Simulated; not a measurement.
The crystal is KNbO3 (P4mm).

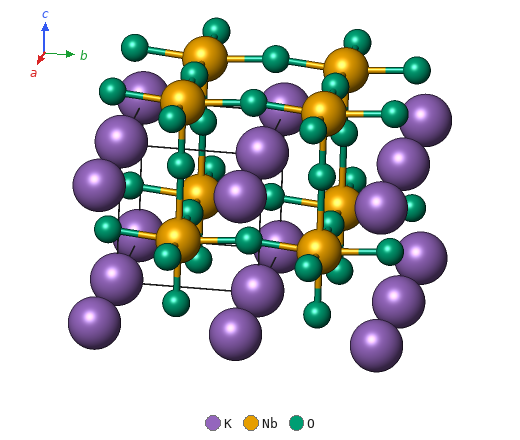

The structure (potassium purple, niobium orange, oxygen teal). 2×2×2 cells are drawn. Some periodic images of atoms are drawn too.

Symmetry: P4mm, No. 99, tetragonal system. Conventional cell: a = 3.996 Å, b = 3.996 Å, c = 4.063 Å, α = 90.00°, β = 90.00°, γ = 90.00°. Nearest to K lie 12 O at 2.79 to 2.91 Å. Nb has 6 O at 1.85 to 2.21 Å nearest. Nearest to O lie 2 Nb at 1.85 to 2.21 Å and 4 K at 2.83 Å. Nearest to O lie 2 Nb at 2.00 Å and 4 K at 2.79 to 2.91 Å. Farther neighbours and most contacts between anions are not listed.

```cif
data_structure
_symmetry_space_group_name_H-M 'P 1'
_symmetry_Int_Tables_number 1
_cell_length_a 3.9960
_cell_length_b 3.9960
_cell_length_c 4.0630
_cell_angle_alpha 90.000
_cell_angle_beta 90.000
_cell_angle_gamma 90.000
_cell_volume 64.88
loop_
_atom_site_label
_atom_site_type_symbol
_atom_site_fract_x
_atom_site_fract_y
_atom_site_fract_z
_atom_site_occupancy
K1 K 0.00000 0.00000 0.01800 1
Nb2 Nb 0.50000 0.50000 0.50000 1
O3 O 0.50000 0.50000 0.04400 1
O4 O 0.50000 0.00000 0.54000 1
O5 O 0.00000 0.50000 0.54000 1
```

The cell and positions come from the Crystallography Open Database and are kept as given unless a step says otherwise. PAW set soft_2, made with PBE.

Gaps computed with an electronic-structure code without a self-energy: LDA 1.51 eV, LDA+SOC 1.50 eV and r2SCAN 1.97 eV.

**Question.** Estimate the G0W0@LDA gap with 4×4×4 mesh, 513 empty bands, screening to 230 eV, default PAW files.

About 2.90 eV: on its mesh the run moves the gap from 1.50 eV by +1.39 eV. Among the scalar-relativistic levels given, r2SCAN is nearest (−0.93 eV). Bands and cutoff are finite, so the gap is not at the basis limit. The miss can reach some tenths of an eV and take either sign; the mesh is an error of its own. The 4×4×4 mesh is coarse for this cell (its supercell is 16 Å along the shortest edge). The RPA ε∞ on it, from the LDA start, is 5.02 and 6.20; such meshes misread the long-range screening, most where the gap is narrow. The many-body steps are scalar-relativistic: spin-orbit coupling is not in them.

Wall times in the study that this comes from, which may hold more runs than are used here (KNbO3, 5 atoms), all on 1 × NVIDIA H100 80GB HBM3 (shared by up to 6 runs) with 2 threads of AMD EPYC 7R13 (Zen 3), shared host:

| run | level | k-mesh | cutoff | empty bands | screening cutoff | frequencies | runs | wall time |
| --- | --- | --- | --- | --- | --- | --- | --- | --- |
| SCF and bands | LDA | 6×6×6 | 420 eV | – | – | – | 1 | 3.5 s |
| G0W0 | LDA | 4×4×4 | 420 eV to 1142.9 eV | 84 to 761 | 69 eV to 299 eV | contour deformation; plasmon pole | 6 | 7 to 43 s each |
| SCF and bands | HSE06 | 4×4×4 | 420 eV | – | – | – | 1 | 12 s |
| SCF and bands | r2SCAN | 6×6×6 | 500 eV | – | – | – | 1 | 2.4 s |
| SCF and bands | LDA, spin-orbit | 6×6×6 | 420 eV | – | – | – | 1 | 7.4 s |
| G0W0 | HSE06 | 4×4×4 | 420 eV | 513 | 230 eV | contour deformation | 1 | 57 s |
| SCF and optical response | LDA | 6×6×6 | 420 eV | – | – | – | 1 | 33 s |
| dielectric response | LDA | 6×6×6 | 420 eV | – | – | – | 1 | 19 s |
| G0W0 (altered settings) | LDA | 4×4×4 | 1142.9 eV | 68 | 100 eV | contour deformation | 1 | 6.3 s |
| SCF and bands | PBE0 | 4×4×4 | 420 eV | – | – | – | 1 | 12 s |
| G0W0 | PBE0 | 4×4×4 | 420 eV | 513 | 230 eV | contour deformation | 1 | 53 s |

[Paths, hosts, dates, memory and timing lines, banners, echoed tables and standing remarks are left out of the program output.]

[Logs are printed without paths, hosts, clocks, repeated set-up lines and the standing remarks that a program may print on its own settings, such as how far it seeks lower states.]

[Runs of the session that timed out or met a known fault of the program may be left out.]

[Cells called generated may have been cut or substituted from an entry of the Crystallography Open Database or the Materials Project.]

[Hosts, paths, dates, database ids (printed as entryN), source tags and the programs' standing remarks are cut or masked in the printed files.]
